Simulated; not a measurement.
**GdMnSi: parallel and opposed starts**

Aim: find out whether GdMnSi carries moments, and which collinear order costs least.

Calculated with an electronic-structure code; PBE with U = 4.8 eV on Gd f; plane-wave spin-polarised DFT, collinear, default PAW files, self-consistent single point.

## 1. The structure

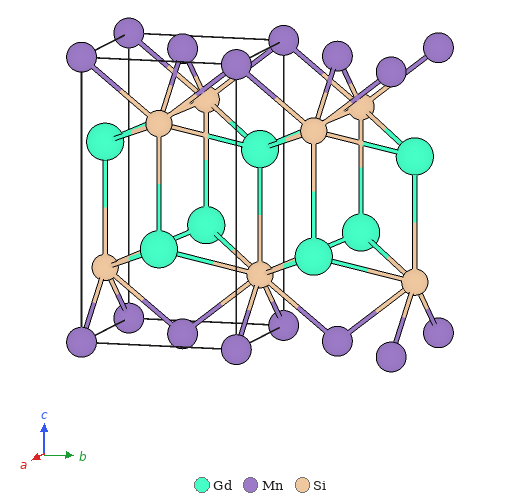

The cell as given, slightly off an axis (gadolinium teal, manganese light purple, silicon light orange). 1×2×1 cells are drawn. Some periodic images of atoms are drawn too.

## 2. Run 1 (ferro ++++)

The first start has every moment pointing the same way.

Contents of input.yaml:

```yaml
crystal:
  lattice:
    - [4.016, 0.0, 0.0]
    - [0.0, 4.016, 0.0]
    - [0.0, 0.0, 7.16]
  atoms:
    - { symbol: Gd, position: [0.5, 0.0, 0.661], spin: 7.0 }
    - { symbol: Gd, position: [0.0, 0.5, 0.339], spin: 7.0 }
    - { symbol: Mn, position: [0.0, 0.0, 0.0], spin: 3.5 }
    - { symbol: Mn, position: [0.5, 0.5, 0.0], spin: 3.5 }
    - { symbol: Si, position: [0.5, 0.0, 0.22] }
    - { symbol: Si, position: [0.0, 0.5, 0.78] }
magnetization:
  spin_polarized: true
kpoints:
  mp_grid: { grid: [12, 12, 6] }
hamiltonian:
  xc: pbe
  hubbard:
    sites: [{ species: Gd, l: f, u_eff: 4.8 }]
    projectors: ortho-atomic
scf:
  occupations: { method: fermi_dirac, width: 0.1 }
  lower_state_search: "off"
checkpoint:
  write: ground.run
  compress: false
  write_wavefunctions: false
  write_every: 100000
```

Command:

```
$ dft run input.yaml --threads 4 --pin off --max-ram 8192MiB --backend cpu --events-out ev --progress --plain --runs-dir out
```

Numbers of over 12 decimals in the logs are rounded to 6 here.

What it wrote:

```text
Engine: dft, x86_64-unknown-linux-gnu
Pseudopotentials: kind: paw
Pseudopotential: Gd, paw, valence charge 18, recommended cutoff 420 eV (normal), Gd.paw
Pseudopotential: Mn, paw, valence charge 15, recommended cutoff 420 eV (normal), Mn.paw
Pseudopotential: Si, paw, valence charge 4, recommended cutoff 420 eV (normal), Si.paw
Functional definition: PBE
  parameter kappa = 0.804
  parameter beta = 0.066725
  exchange = pbe_x(kappa = kappa, mu = beta*pi^2/3)
  correlation = pbe_c(beta = beta)
Crystal: 6 atoms, lattice volume = 115.478 Å³
Basis set: ecut = 420 eV, 2255 PW (Γ)
Bands: 57, of which v1, the nominal top of the filled ones, is band 37 counted from 1 (36 counted from 0)
Symmetry: 16 space group operations
Space group: P4/nmm (ITA 129), of the structure as read, at distance tolerance 4.9e-5 Å
Magnetic group: BNS 129.411 (UNI 1071), of the structure as read, at distance tolerance 4.9e-5 Å
k-points: 112 of 864
Non-local potential: Gd, projectors of the file, l = 0: 3, l = 1: 2, l = 2: 2, l = 3: 3
Non-local potential: Mn, projectors of the file, l = 0: 3, l = 1: 2, l = 2: 3, l = 3: 1
Non-local potential: Si, projectors of the file, l = 0: 2, l = 1: 2, l = 2: 2
PAW form: soft (Blöchl's): semilocal exchange-correlation on the pseudo side does not see the compensation charge
PAW one-centre angular grid: Gd, 590 points (default); XC on 64 Gauss nodes
PAW one-centre angular grid: Mn, 590 points (default); XC on 64 Gauss nodes
PAW one-centre angular grid: Si, 110 points (default); XC on 64 Gauss nodes
Initial density: superposition of atomic densities (chi_scale 0.1, normalization cell)
Starting moments: Σ|m| = 21 μB on 4 of 6 sites
Initial wavefunctions: pseudopotential atomic-orbital guess
Functional: x = pbe(κ = 0.804, μ = 0.219515), c = pbe(β = 0.066725)
SCF iter   1: F=—  HF=-27732.587612 eV  |F-HF|=—  |Δ(HF+E_count)|=         —  Δρ=2.35e-1 (↑1.76e-1 ↓2.35e-1)  dr2=2.34e1  dr2_m=4.37e1  M=20.438 μB ∫|m|=20.703 μB  β_m=0.30  ethr=3.10e-3  ⟨swp⟩=6.5  Hψ=47852  notcnv=0  defer=17
preconditioner: auto → Kerker (q_TF=auto, 2.533 Å⁻¹)  [metal: Δε(μ)=0.001 eV  Ē_g=10.459 eV  σ=0.100 eV  W_gap=0.00  n_scr=36 (ndim 8)  ℏωp=25.4 eV  f_vac=0.000  D(μ)=6.23/eV (n_scr^D=54)]
spin=Collinear: Kerker preconditioning applied to the charge; magnetization (m = ρ↑ − ρ↓) channel mixes plain (no charge-response kernel on spin).
SCF iter   2: F=—  HF=-27734.032212 eV  |F-HF|=—  |Δ(HF+E_count)|=    1.44e0  Δρ=1.62e-1 (↑1.44e-1 ↓1.62e-1)  dr2=4.10e0  dr2_m=2.42e1  M=20.596 μB ∫|m|=20.961 μB  β_m=0.30  ethr=3.10e-3  ⟨swp⟩=3.7  Hψ=29286  notcnv=0  defer=818
SCF iter   3: F=—  HF=-27735.310936 eV  |F-HF|=—  |Δ(HF+E_count)|=    1.28e0  Δρ=1.18e-1 (↑9.90e-2 ↓1.18e-1)  dr2=5.34e0  dr2_m=1.23e1  M=20.200 μB ∫|m|=20.616 μB  β_m=0.30  ethr=3.10e-3  ⟨swp⟩=3.1  Hψ=23077  notcnv=0  defer=788
SCF iter   4: F=—  HF=-27735.626344 eV  |F-HF|=—  |Δ(HF+E_count)|=   3.15e-1  Δρ=7.99e-2 (↑7.89e-2 ↓7.99e-2)  dr2=2.28e-1  dr2_m=6.66e0  M=20.431 μB ∫|m|=20.884 μB  β_m=0.30  ethr=3.10e-3  ⟨swp⟩=3.2  Hψ=21108  notcnv=0  defer=806
SCF iter   5: F=—  HF=-27736.003337 eV  |F-HF|=—  |Δ(HF+E_count)|=   3.77e-1  Δρ=5.81e-2 (↑5.81e-2 ↓5.62e-2)  dr2=1.59e-2  dr2_m=3.45e0  M=20.392 μB ∫|m|=20.870 μB  β_m=0.30  ethr=3.07e-4  ⟨swp⟩=2.8  Hψ=24223  notcnv=0  defer=806
SCF iter   6: F=—  HF=-27736.250228 eV  |F-HF|=—  |Δ(HF+E_count)|=   2.47e-1  Δρ=4.13e-2 (↑4.13e-2 ↓3.99e-2)  dr2=8.77e-3  dr2_m=1.75e0  M=20.277 μB ∫|m|=20.781 μB  β_m=0.30  ethr=2.16e-5  ⟨swp⟩=2.5  Hψ=23022  notcnv=0  defer=806
SCF iter   7: F=—  HF=-27736.368947 eV  |F-HF|=—  |Δ(HF+E_count)|=   1.19e-1  Δρ=3.00e-2 (↑3.00e-2 ↓2.89e-2)  dr2=3.41e-3  dr2_m=9.17e-1  M=20.147 μB ∫|m|=20.675 μB  β_m=0.30  ethr=1.19e-5  ⟨swp⟩=2.5  Hψ=21939  notcnv=0  defer=806
SCF iter   8: F=—  HF=-27736.435716 eV  |F-HF|=—  |Δ(HF+E_count)|=   6.68e-2  Δρ=2.16e-2 (↑2.16e-2 ↓2.13e-2)  dr2=4.93e-3  dr2_m=4.86e-1  M=20.047 μB ∫|m|=20.590 μB  β_m=0.30  ethr=4.60e-6  ⟨swp⟩=2.0  Hψ=19565  notcnv=0  defer=806
Mixer restart at iter 8: flushing history
spin-set hold released at iteration 8 (site moments contracting): the magnetisation degrees of freedom join the quasi-Newton model from the next iteration; the mixer history was flushed
SCF iter   9: F=—  HF=-27736.474623 eV  |F-HF|=—  |Δ(HF+E_count)|=   3.89e-2  Δρ=1.59e-2 (↑1.59e-2 ↓1.54e-2)  dr2=3.05e-3  dr2_m=2.61e-1  M=19.969 μB ∫|m|=20.523 μB  β_m=0.65  ethr=4.60e-6  ⟨swp⟩=2.0  Hψ=21668  notcnv=0  defer=806
[...]
SCF iter  14: F=—  HF=-27736.532926 eV  |F-HF|=—  |Δ(HF+E_count)|=   2.54e-4  Δρ=2.23e-4 (↑6.81e-5 ↓2.23e-4)  dr2=1.30e-4  dr2_m=1.23e-5  M=19.545 μB ∫|m|=20.108 μB  β_m=0.83  ethr=1.65e-6  ⟨swp⟩=2.0  Hψ=18643  notcnv=0  defer=762
SCF iter  15: F=—  HF=-27736.532916 eV  |F-HF|=—  |Δ(HF+E_count)|=   9.81e-6  Δρ=4.44e-5 (↑1.92e-5 ↓4.44e-5)  dr2=6.23e-6  dr2_m=3.94e-7  M=19.543 μB ∫|m|=20.105 μB  β_m=0.92  ethr=1.76e-7  ⟨swp⟩=1.5  Hψ=14615  notcnv=0  defer=762
SCF iter  16: F=—  HF=-27736.532915 eV  |F-HF|=—  |Δ(HF+E_count)|=   1.41e-6  Δρ=8.54e-6 (↑7.02e-6 ↓8.54e-6)  dr2=2.63e-7  dr2_m=2.90e-8  M=19.544 μB ∫|m|=20.106 μB  β_m=0.96  ethr=8.42e-9  ⟨swp⟩=2.5  Hψ=17922  notcnv=0  defer=762
iter 17 met the thresholds in force, and the SCF goes on: an eigenvalue changes by 0.86 meV, over its tolerance of 0.50 meV (output.eigenvalues, Limitations)
SCF iter  17: F=-27736.532915 eV  HF=-27736.532915 eV  |F-HF|=2.92e-8  |Δ(HF+E_count)|=   1.45e-7  Δρ=2.76e-6 (↑2.29e-6 ↓2.76e-6)  dr2=4.55e-8  dr2_m=1.54e-9  M=19.544 μB ∫|m|=20.106 μB  β_m=0.98  ethr=1.35e-10  ⟨swp⟩=3.0  Hψ=30288  notcnv=0
iter 18 met the thresholds in force, and the SCF goes on: an eigenvalue changes by 0.71 meV, over its tolerance of 0.50 meV (output.eigenvalues, Limitations)
SCF iter  18: F=-27736.532915 eV  HF=-27736.532915 eV  |F-HF|=2.21e-8  |Δ(HF+E_count)|=   1.67e-8  Δρ=2.11e-6 (↑2.11e-6 ↓1.75e-6)  dr2=2.40e-8  dr2_m=3.12e-10  M=19.544 μB ∫|m|=20.106 μB  β_m=1.00  ethr=6.15e-11  ⟨swp⟩=1.1  Hψ=28902  notcnv=0
Mixer restart at iter 18: flushing history
SCF iter  19: F=-27736.532910 eV  HF=-27736.532915 eV  |F-HF|=5.41e-6  |Δ(HF+E_count)|=   3.31e-7  Δρ=2.85e-5 (↑2.12e-5 ↓2.85e-5)  dr2=5.62e-6  dr2_m=2.04e-8  M=19.545 μB ∫|m|=20.107 μB  β_m=1.00  ethr=3.24e-11  ⟨swp⟩=3.0  Hψ=22748  notcnv=0  defer=762  κ⁻¹=1.0e0(r=1)
SCF iter  20: F=-27736.532915 eV  HF=-27736.532915 eV  |F-HF|=1.74e-9  |Δ(HF+E_count)|=   3.30e-7  Δρ=9.17e-7 (↑9.17e-7 ↓5.23e-7)  dr2=2.27e-9  dr2_m=1.23e-10  M=19.544 μB ∫|m|=20.106 μB  ethr=3.24e-11  ⟨swp⟩=1.0  Hψ=36142  notcnv=0
SCF 1 converged in 20 iterations: F = -27736.532915 eV  dr2 = 2.27e-9
  greatest PAW one-centre occupation: 1.000 electrons in one spin orbital (limit 2), on the Mn atom at site 3 (counted from 0), in its partial waves of l = 1
SCF converged after 20 iterations
an eigenvalue changed by more than its tolerance at an iteration that met the thresholds in force, so the SCF went on 2 times, its first undamped step at iteration 18: the last check found none over its tolerance
Magnetization: 19.5441 μB (46.7721 up, 27.2279 down)
Absolute magnetization: 20.1067 μB (∫|ρ↑−ρ↓|, with the PAW one-centre terms)
Spin contamination: 0.1942 ħ² per cell (⟨S²⟩ above its minimum at these occupations)
Per-site moments (μB) at R_I (Å): [(7.153385, 1.222984), (7.153385, 1.222984), (2.258080, 1.052750), (2.258080, 1.052750), (-0.104903, 1.052750), (-0.104903, 1.052750)]
Free energy (F): -27736.532915 eV
Harris-Foulkes:  -27736.532915 eV  (|F-HF|=1.74e-9)
Internal energy: -27736.357018 eV  (E = F + TS)
E sigma→0 (E₀):  -27736.444967 eV
Entropy (-TS):   -0.175897 eV (-29.316 meV/atom)
Fermi energy:    13.075589 eV
--- Per-component energies (eV) ---
  E_band       = -523.000006
  E_kinetic    = 1503.389808
  E_local      = -9014.148272  (includes V_loc(G=0)·N_el)
  E_nonlocal   = 1102.710456
  E_hartree    = 3809.974049
  E_xc         = -808.719715
  E_vxc        = -896.123339  (∫ρ·V_xc dr)
  E_hubbard    = 0.166616  (on-site DFT+U / exact-exchange correction)
  E_vhub       = -33.362318  (the Hubbard potential's part of the band-sum identity)
  E_paw        = -16520.167338  (= ΣΔE_a)
  E_vpaw       = -805.416880  (= ΣTr[D̂ρ^β])
  E_aug_tail   = -0.000006  (compensation charges beyond the density's cutoff)
  E_ewald      = -7809.562616
  E_smearing   = -0.175897  (= −TS)
  E_closure    = 0.000000  (closes the sum)
  Σ components = -27736.532915   (vs F -27736.532915, Δ=0.00e0)
Occupation matrices written to <dir>
```

It took 13 s on 4 threads of AMD EPYC 9R45, shared host; peak memory 1.5 GiB.

Site moment by atom:

```csv
atom,site moment (μB)
Gd1,7.15
Gd2,7.15
Mn3,2.26
Mn4,2.26
Si5,-0.10
Si6,-0.10
```

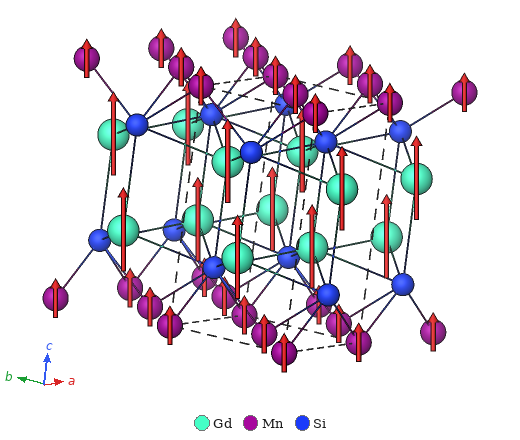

Site moment as arrows, the longest 7.15 μB. Up and down stand for the sign. Arrows give size and sign along the axis of quantisation, drawn up and down the page. Each arrow also spans its atom, so small moments look longer than they are. 2×2×1 cells are drawn. Some periodic images of atoms are drawn too.

The run ends ferromagnetic, with moments up to 7.15 μB.

## 3. Run 2 (antiferro +−+−)

Now an order with opposed moments, at the same cutoff and smearing.

input.yaml, the sections that differ from step 2:

```yaml
crystal:
  lattice:
    - [4.016, 0.0, 0.0]
    - [0.0, 4.016, 0.0]
    - [0.0, 0.0, 7.16]
  atoms:
    - { symbol: Gd, position: [0.5, 0.0, 0.661], spin: 7.0 }
    - { symbol: Gd, position: [0.0, 0.5, 0.339], spin: -7.0 }
    - { symbol: Mn, position: [0.0, 0.0, 0.0], spin: 3.5 }
    - { symbol: Mn, position: [0.5, 0.5, 0.0], spin: -3.5 }
    - { symbol: Si, position: [0.5, 0.0, 0.22] }
    - { symbol: Si, position: [0.0, 0.5, 0.78] }
# magnetization, kpoints, hamiltonian, scf, checkpoint: as in step 2
```

What it wrote:

```text
[...]
Crystal: 6 atoms, lattice volume = 115.478 Å³
Basis set: ecut = 420 eV, 2255 PW (Γ)
Bands: 57, of which v1, the nominal top of the filled ones, is band 37 counted from 1 (36 counted from 0)
Symmetry: 4 space group operations
[...]
k-points: 196 of 864 (time reversal used)
[...]
Starting moments: Σ|m| = 21 μB on 4 of 6 sites
Starting magnetic order: antiferromagnet; an inversion exchanges its spin sublattices: spin-degenerate at every k-point
[...]
SCF iter   1: F=—  HF=-27732.963980 eV  |F-HF|=—  |Δ(HF+E_count)|=         —  Δρ=2.08e-1 (↑2.08e-1 ↓2.08e-1)  dr2=2.21e1  dr2_m=4.38e1  M=0.000 μB ∫|m|=20.340 μB  β_m=0.30  ethr=3.10e-3  ⟨swp⟩=5.2  Hψ=81836  notcnv=0  defer=789
[...]
SCF iter  21: F=-27736.598550 eV  HF=-27736.598550 eV  |F-HF|=2.43e-8  |Δ(HF+E_count)|=   4.16e-7  Δρ=2.02e-6 (↑1.47e-6 ↓2.02e-6)  dr2=2.69e-8  dr2_m=3.59e-10  M=0.000 μB ∫|m|=20.972 μB  ethr=3.45e-11  ⟨swp⟩=1.0  Hψ=62279  notcnv=0
SCF 1 converged in 21 iterations: F = -27736.598550 eV  dr2 = 2.69e-8
[...]
SCF converged after 21 iterations
[...]
Magnetization: 0.0001 μB (37.0001 up, 36.9999 down)
Absolute magnetization: 20.9740 μB (∫|ρ↑−ρ↓|, with the PAW one-centre terms)
[...]
Per-site moments (μB) at R_I (Å): [(7.095129, 1.222984), (-7.095088, 1.222984), (2.874709, 1.052750), (-2.874666, 1.052750), (0.014826, 1.052750), (-0.014844, 1.052750)]
Free energy (F): -27736.598550 eV
[...]
Internal energy: -27736.378500 eV  (E = F + TS)
E sigma→0 (E₀):  -27736.488525 eV
Entropy (-TS):   -0.220050 eV (-36.675 meV/atom)
Fermi energy:    13.185262 eV
[...]
Occupation matrices written to <dir>
```

The job ended after 38 s (4 threads; peak memory 2.4 GiB; 2.5 min of CPU time).

Site moment by atom:

| atom | site moment (μB) |
| --- | --- |
| Gd1 | 7.10 |
| Gd2 | -7.10 |
| Mn3 | 2.87 |
| Mn4 | -2.87 |
| Si5 | 0.01 |
| Si6 | -0.01 |

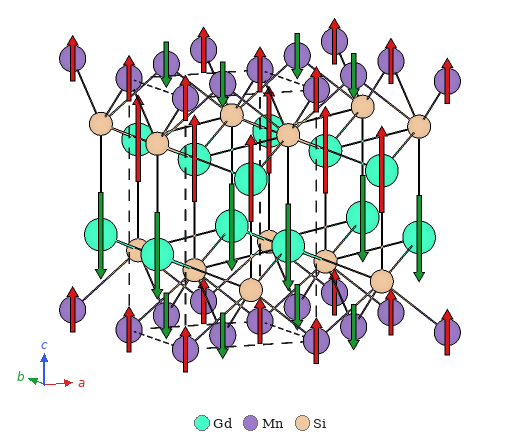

Site moment as arrows, the longest 7.10 μB. Up and down stand for the sign. Arrows give size and sign along the axis of quantisation, drawn up and down the page. Each arrow also spans its atom, so small moments look longer than they are. The two directions have two colours. 2×2×1 cells are drawn. Some periodic images of atoms are drawn too.

The run ends antiferromagnetic, with moments up to 7.10 μB, 10.9 meV an atom below the first run in free energy.

## 4. Order 3, typed as antiferro q=(1/2,1/2,0) +−+−+−+−

Wavevectors q are in fractions of the reciprocal vectors of the first cell as typed.

The cell is doubled to 12 atoms to hold this order.

input.yaml, the sections that differ from step 3:

```yaml
crystal:
  lattice:
    - [8.032, 0.0, 0.0]
    - [4.016, 4.016, 0.0]
    - [0.0, 0.0, 7.16]
  atoms:
    - { symbol: Gd, position: [0.25, 0.0, 0.661], spin: 7.0 }
    - { symbol: Gd, position: [0.75, 0.0, 0.661], spin: -7.0 }
    - { symbol: Gd, position: [0.75, 0.5, 0.339], spin: 7.0 }
    - { symbol: Gd, position: [0.25, 0.5, 0.339], spin: -7.0 }
    - { symbol: Mn, position: [0.0, 0.0, 0.0], spin: 3.5 }
    - { symbol: Mn, position: [0.5, 0.0, 0.0], spin: -3.5 }
    - { symbol: Mn, position: [0.0, 0.5, 0.0], spin: 3.5 }
    - { symbol: Mn, position: [0.5, 0.5, 0.0], spin: -3.5 }
    - { symbol: Si, position: [0.25, 0.0, 0.22] }
    - { symbol: Si, position: [0.75, 0.0, 0.22] }
    - { symbol: Si, position: [0.75, 0.5, 0.78] }
    - { symbol: Si, position: [0.25, 0.5, 0.78] }
kpoints:
  mp_grid: { grid: [6, 12, 6] }
# magnetization, hamiltonian, scf, checkpoint: as in step 3
```

What it wrote:

```text
[...]
Crystal: 12 atoms, lattice volume = 230.957 Å³
Basis set: ecut = 420 eV, 4523 PW (Γ)
Bands: 114, of which v1, the nominal top of the filled ones, is band 74 counted from 1 (73 counted from 0)
Symmetry: 4 space group operations
[...]
k-points: 134 of 432
[...]
Starting moments: Σ|m| = 42 μB on 8 of 12 sites
[...]
Free energy (F): -55472.947677 eV
[...]
Internal energy: -55472.568300 eV  (E = F + TS)
E sigma→0 (E₀):  -55472.757989 eV
Entropy (-TS):   -0.379377 eV (-31.615 meV/atom)
Fermi energy:    13.134923 eV
[...]
Occupation matrices written to <dir>
[key lines of the parts left out:]
SCF converged after 17 iterations
Magnetization: 0.0000 μB (74.0000 up, 74.0000 down)
```

Elapsed: 28 s, on 4 threads; peak memory 5.1 GiB; 1.8 min of CPU time.

(Part 1 of 2 ends here.)

[Logs and program files are shortened in this print: banners, set-up blocks, solver, clock and traceback lines can be left out without a mark of their own.]

[Logs are printed without paths, hosts, clocks, repeated set-up lines and the standing remarks that a program may print on its own settings, such as how far it seeks lower states.]

[Hosts, paths, dates, database ids (printed as entryN), source tags and the programs' standing remarks are cut or masked in the printed files.]

[Where a cell is said to come from a database of computed structures, the database is the Materials Project.]
